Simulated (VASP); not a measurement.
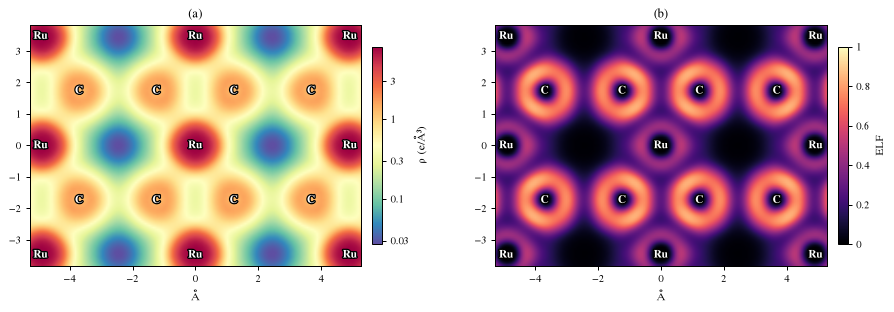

Figure. RuC₂. (a) valence charge density (pseudo); (b) electron localisation function on the (101) plane of the conventional cell.

Space group Fm-3m; a structure from a database of computed crystals, not necessarily the ambient phase; a generated structure, not necessarily the stable one.

Level of theory: VASP, VASP Kohn-Sham DFT of a periodic cell, PBE, VASP PAW PBE potentials, recommended.

The density is the valence pseudo-density of a PAW calculation; it isn't the true density close to the nuclei.

```
Ru C
1.0
     4.91727    0.00000    0.00000
     0.00000    4.91727    0.00000
     0.00000    0.00000    4.91727
Ru C
4 8
Direct
  0.00000 0.00000 0.00000
  0.50000 0.50000 0.00000
  0.50000 0.00000 0.50000
  0.00000 0.50000 0.50000
  0.25000 0.25000 0.25000
  0.75000 0.75000 0.25000
  0.75000 0.25000 0.75000
  0.25000 0.75000 0.75000
  0.75000 0.25000 0.25000
  0.25000 0.75000 0.25000
  0.25000 0.25000 0.75000
  0.75000 0.75000 0.75000
```

Q: Interpret the plot.

A: Atoms in the plane: Ru and C.
Ru–C (2.13 Å): the density is about 0.72 e/Å³ at the midpoint; the ELF peaks at about 0.85 in the valence shell of C, 0.7 Å from its nucleus, and is about 0.35 at the midpoint.
Between the atoms the lowest density in this plane is 0.03 e/Å³.
The features right at Ru lie inside the PAW spheres, where the map follows smoothed inner orbitals and isn't to be read closely.

The PBE single point behind this (3 atoms in its input) took 28 s on one MPI rank of Intel Xeon Platinum 8175M (Skylake/Cascade Lake). Command: `mpirun -np 1 vasp_std > vasp.out`. The host was shared with other jobs, which can slow a run.
